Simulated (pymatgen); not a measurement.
# Ag₂O₃: X-ray and neutron lines compared

Ag₂O₃ in the orthorhombic space group Fdd2, with a = 10.490 Å, b = 12.869 Å and c = 3.664 Å. Both patterns were computed from this one structure by kinematic theory, for Cu Kα₁ radiation (1.5406 Å) and neutrons of 1.494 Å (nuclear scattering alone). The axis d doesn’t depend on the wavelength, so lines of the same planes stand at the same place.

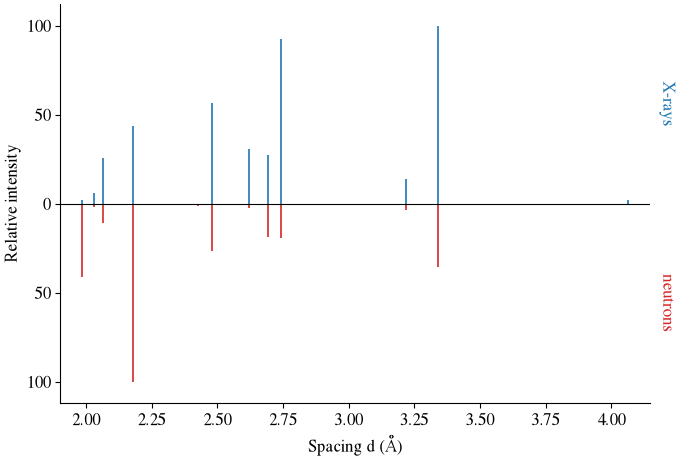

In the range that both cover, (111) (d = 3.340 Å) is the strongest line with X-rays and (331) (d = 2.179 Å) with neutrons. (331) goes from 44 % with X-rays to 100 % with neutrons. (240) goes from 92 % with X-rays to 19 % with neutrons. X-rays scatter from electrons, so Ag with 47 of them outweighs O with 8, and the atoms' scattering falls off towards small d. Neutrons scatter from nuclei, without such a fall-off, and with scattering lengths that have nothing to do with the number of electrons: 5.9 fm for Ag and 5.8 fm for O. The X-ray pattern was computed with B factors of 1.2 to 2.1 Å², the neutron pattern with the atoms at rest. Both patterns are scaled to their strongest line in the range shown; lines under about 0.5 % are missing.

Measured cost of the runs behind these results (pymatgen, Ag2O3), all on 1 thread of Intel Xeon 6975P-C (Granite Rapids), shared host:

| run | wall time |
| --- | --- |
| X-ray powder pattern | 1.6 s |
| neutron powder pattern | 1.6 s |
